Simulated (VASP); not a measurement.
# BaZrO3: NMR shieldings

What are the shielding tensors of BaZrO3? The cell has space group Pm-3m. The start is a cell from a database of measured crystal structures.

Calculated with VASP 6.6.1; PBE; plane waves and PAW (Ba_sv, Zr_sv, O), in the first sound run; inputs show where later runs differ.

### Step 1. The structure

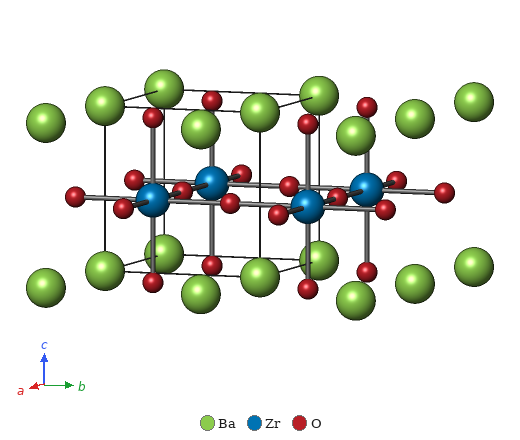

Start, viewed slightly off an axis; barium green, zirconium blue, oxygen red. 2×2×1 cells are drawn. Some periodic images of atoms are drawn too.

Structure file:

```cif
data_structure
_symmetry_space_group_name_H-M 'Pm-3m'
_symmetry_Int_Tables_number 221
_cell_length_a 4.1913
_cell_length_b 4.1913
_cell_length_c 4.1913
_cell_angle_alpha 90.000
_cell_angle_beta 90.000
_cell_angle_gamma 90.000
_cell_volume 73.63
loop_
_atom_site_label
_atom_site_type_symbol
_atom_site_symmetry_multiplicity
_atom_site_Wyckoff_symbol
_atom_site_fract_x
_atom_site_fract_y
_atom_site_fract_z
_atom_site_occupancy
Ba1 Ba 1 a 0.00000 0.00000 0.00000 1
Zr1 Zr 1 b 0.50000 0.50000 0.50000 1
O1 O 3 c 0.50000 0.50000 0.00000 1
```

### Step 2. Ground state

A ground-state run shows first whether the cell has a gap, which the response steps need; its size sets how fine their mesh has to be.

INCAR

```
SYSTEM = BaZrO3
PREC = Accurate
ENCUT = 520
EDIFF = 1E-07
NELM = 100
ISMEAR = 0
SIGMA = 0.01
LREAL = .FALSE.
ALGO = Normal
GGA = PE
NBANDS = 26
LORBIT = 11
LWAVE = .FALSE.
LCHARG = .FALSE.
KPAR = 2
```

POSCAR

```
BaZrO3
1.0
    4.1913400000      0.0000000000      0.0000000000
    0.0000000000      4.1913400000      0.0000000000
    0.0000000000      0.0000000000      4.1913400000
Ba Zr O
1 1 3
Direct
    0.0000000000      0.0000000000      0.0000000000
    0.5000000000      0.5000000000      0.5000000000
    0.5000000000      0.5000000000      0.0000000000
    0.5000000000      0.0000000000      0.5000000000
    0.0000000000      0.5000000000      0.5000000000
```

KPOINTS

```
Automatic mesh
0
Gamma
5 5 5
0 0 0
```

The projector-augmented-wave data sets are Ba_sv, Zr_sv and O (PBE family, release 64).

Launch:

```bash
> mpirun -np 2 vasp_std
```

Log:

```text
[banner, memory and clock lines left out]
running    2 mpi-ranks, on    1 nodes
 distrk:  each k-point on    1 cores,    2 groups
 distr:  one band on    1 cores,    1 groups

 POSCAR found type information on POSCAR BaZrO
 POSCAR found :  3 types and       5 ions
 LDA part: xc-table for (Slater+PW92), standard interpolation
 POSCAR, INCAR and KPOINTS ok, starting setup
 FFT: planning ... GRIDC
 FFT: planning ... GRID_SOFT
 FFT: planning ... GRID
 WAVECAR not read
 entering main loop
       N       E                     dE             d eps       ncg     rms          rms(c)
DAV:   1     0.310774339864E+03    0.31077E+03   -0.22312E+04   520   0.152E+03
DAV:   2    -0.287797850985E+02   -0.33955E+03   -0.33050E+03   654   0.368E+02
DAV:   3    -0.487433645962E+02   -0.19964E+02   -0.19922E+02   828   0.856E+01
DAV:   4    -0.492504721771E+02   -0.50711E+00   -0.50668E+00   728   0.111E+01
DAV:   5    -0.492590397408E+02   -0.85676E-02   -0.85671E-02   740   0.112E+00    0.289E+01
DAV:   6    -0.417509978496E+02    0.75080E+01   -0.41301E+01   594   0.413E+01    0.128E+01
DAV:   7    -0.417009013140E+02    0.50097E-01   -0.29852E+00   740   0.985E+00    0.785E+00
DAV:   8    -0.416865026019E+02    0.14399E-01   -0.34379E-01   642   0.464E+00    0.706E-01
DAV:   9    -0.416829427449E+02    0.35599E-02   -0.58119E-02   740   0.142E+00    0.503E-01
DAV:  10    -0.416848125810E+02   -0.18698E-02   -0.15468E-02   710   0.108E+00    0.265E-01
DAV:  11    -0.416844068660E+02    0.40571E-03   -0.21605E-03   670   0.400E-01    0.375E-02
DAV:  12    -0.416844604846E+02   -0.53619E-04   -0.17101E-04   632   0.961E-02    0.314E-02
DAV:  13    -0.416844604684E+02    0.16181E-07   -0.22289E-05   762   0.294E-02    0.522E-03
DAV:  14    -0.416844606346E+02   -0.16620E-06   -0.21934E-06   600   0.116E-02    0.186E-03
DAV:  15    -0.416844606806E+02   -0.45992E-07   -0.39278E-07   592   0.460E-03
   1 F= -.41684461E+02 E0= -.41684461E+02  d E =-.140184E-13
```

The job ended after 9.4 s (2 MPI ranks of AMD EPYC 7R43, shared host; peak memory 0.3 GiB; 18 s of CPU time).

Lines that name or quote the potential files are left out of all logs, and their timing lines are given in words.

Parts of OUTCAR (step 2):

```text
ion  position               nearest neighbor table
   1  0.000  0.000  0.000-   3 2.96   4 2.96   5 2.96   4 2.96   5 2.96   3 2.96   5 2.96   5 2.96
                             3 2.96   4 2.96   4 2.96   3 2.96   2 3.63   2 3.63   2 3.63   2 3.63
   2  0.500  0.500  0.500-   3 2.10   4 2.10   5 2.10   3 2.10   4 2.10   5 2.10   1 3.63   1 3.63
                             1 3.63   1 3.63   1 3.63   1 3.63   1 3.63   1 3.63
   3  0.500  0.500  0.000-   2 2.10   2 2.10   1 2.96   1 2.96   1 2.96   1 2.96
   4  0.500  0.000  0.500-   2 2.10   2 2.10   1 2.96   1 2.96   1 2.96   1 2.96
   5  0.000  0.500  0.500-   2 2.10   2 2.10   1 2.96   1 2.96   1 2.96   1 2.96

  LATTYP: Found a simple cubic cell.
 ALAT       =     4.1913400000

 Subroutine GETGRP returns: Found 48 space group operations
 (whereof 48 operations were pure point group operations)

The static configuration has the point symmetry O_h .

 Found     10 irreducible k-points:

   k-points           NKPTS =     10   k-points in BZ     NKDIM =     10   number of bands    NBANDS=     26

   dimension x,y,z NGX =    32 NGY =   32 NGZ =   32
   dimension x,y,z NGXF=    64 NGYF=   64 NGZF=   64

   ENCUT  =  520.0 eV  38.22 Ry    6.18 a.u.   7.79  7.79  7.79*2*pi/ulx,y,z

   NELECT =      40.0000    total number of electrons

 k-points in reciprocal lattice and weights: Automatic mesh
   0.00000000  0.00000000  0.00000000       0.008
   0.20000000  0.00000000  0.00000000       0.048
   0.40000000  0.00000000  0.00000000       0.048
   0.20000000  0.20000000  0.00000000       0.096
   0.40000000  0.20000000  0.00000000       0.192
   0.40000000  0.40000000  0.00000000       0.096
   0.20000000  0.20000000  0.20000000       0.064
   0.40000000  0.20000000  0.20000000       0.192
   0.40000000  0.40000000  0.20000000       0.192
   0.40000000  0.40000000  0.40000000       0.064

 average (electrostatic) potential at core
       1 -33.5726       2 -78.1323       3 -69.3290       4 -69.3290       5 -69.3290

 E-fermi :   3.7336

 k-point     1 :       0.0000    0.0000    0.0000
  band No.  band energies     occupation
    ...
     16       2.8045      2.00000
     17       2.8045      2.00000
     18       3.5665      2.00000
     19       3.5665      2.00000
     20       3.5665      2.00000
     21       6.9777      0.00000
     22       6.9777      0.00000
     23       6.9777      0.00000
     24       8.4436      0.00000
     25       8.4436      0.00000
    ...

 k-point     2 :       0.2000    0.0000    0.0000
  band No.  band energies     occupation
    ...
     16       2.4747      2.00000
     17       2.5354      2.00000
     18       2.7393      2.00000
     19       3.4554      2.00000
     20       3.4554      2.00000
     21       7.1136      0.00000
     22       7.8118      0.00000
     23       7.8118      0.00000
     24       9.0396      0.00000
     25       9.0725      0.00000
    ...

 k-point     3 :       0.4000    0.0000    0.0000
  band No.  band energies     occupation
    ...
     16       2.1060      2.00000
     17       2.1060      2.00000
     18       2.1658      2.00000
     19       3.3507      2.00000
     20       3.3507      2.00000
     21       7.3729      0.00000
     22       9.2184      0.00000
     23       9.2184      0.00000
     24      10.0373      0.00000
     25      10.2443      0.00000
    ...

  Total        2.3470568      2.3470568      2.3470568     -0.0000000     -0.0000000     -0.0000000
  in kB       51.0711356     51.0711356     51.0711356     -0.0000000     -0.0000000     -0.0000000
  external PRESSURE =      51.0711356 kB  Pullay stress =       0.0000000 kB

  energy-cutoff  :      520.00
  volume of cell :       73.63
      direct lattice vectors                 reciprocal lattice vectors
     4.191340000  0.000000000  0.000000000     0.238587182  0.000000000  0.000000000
     0.000000000  4.191340000  0.000000000     0.000000000  0.238587182  0.000000000
     0.000000000  0.000000000  4.191340000     0.000000000  0.000000000  0.238587182

 POSITION                                       TOTAL-FORCE (eV/Angst)
 -----------------------------------------------------------------------------------
      0.00000      0.00000      0.00000         0.000000      0.000000      0.000000
      2.09567      2.09567      2.09567         0.000000      0.000000      0.000000
      2.09567      2.09567      0.00000         0.000000      0.000000      0.000000
      2.09567      0.00000      2.09567         0.000000      0.000000      0.000000
      0.00000      2.09567      2.09567         0.000000      0.000000      0.000000
 -----------------------------------------------------------------------------------
    total drift:                                0.000000     -0.000000     -0.000000

  FREE ENERGIE OF THE ION-ELECTRON SYSTEM (eV)
  ---------------------------------------------------
  free  energy   TOTEN  =       -41.6844606806 eV

  energy  without entropy=      -41.6844606806  energy(sigma->0) =      -41.68446068

 total charge
# of ion       s       p       d       tot
------------------------------------------
    1        2.002   5.634   0.271   7.907
    2        2.200   6.087   1.431   9.718
    3        1.562   3.487   0.000   5.049
    4        1.562   3.487   0.000   5.049
    5        1.562   3.487   0.000   5.049
--------------------------------------------------
tot          8.886  22.183   1.702  32.771

[... 3 further parts left out ...]
```

The gap is read on the k-mesh alone, so it is an upper bound where the band edges lie off the mesh. Harder data sets than Ba_sv exist (the GW ones), and pressures, volumes and forces can shift noticeably with them.

A gap read on the k-mesh alone can miss the band edges.

Numbers from this step:

```
free energy (TOTEN)            : -41.68 eV
Fermi energy                   : 3.734 eV
pressure                       : 5.107 GPa
gap on the k-mesh              : 3.293 eV
least direct gap on the k-mesh : 3.411 eV
```

The cell has a gap of 3.29 eV on this mesh and a pressure of +5.1 GPa, which holds the misfit of the given cell and coordinates with this functional, and any error of cutoff, mesh and data sets. Spin-orbit coupling is left out, which can shift or reorder these edges.

[end of part 1 of 4]

[Lines on the potential files, build, host, timing and source positions are cut from VASP's logs without a mark.]

[Logs are printed without paths, hosts, clocks, repeated set-up lines and the standing remarks that a program may print on its own settings, such as how far it seeks lower states.]

[Hosts, paths, dates, database ids (printed as entryN), source tags and the programs' standing remarks are cut or masked in the printed files.]
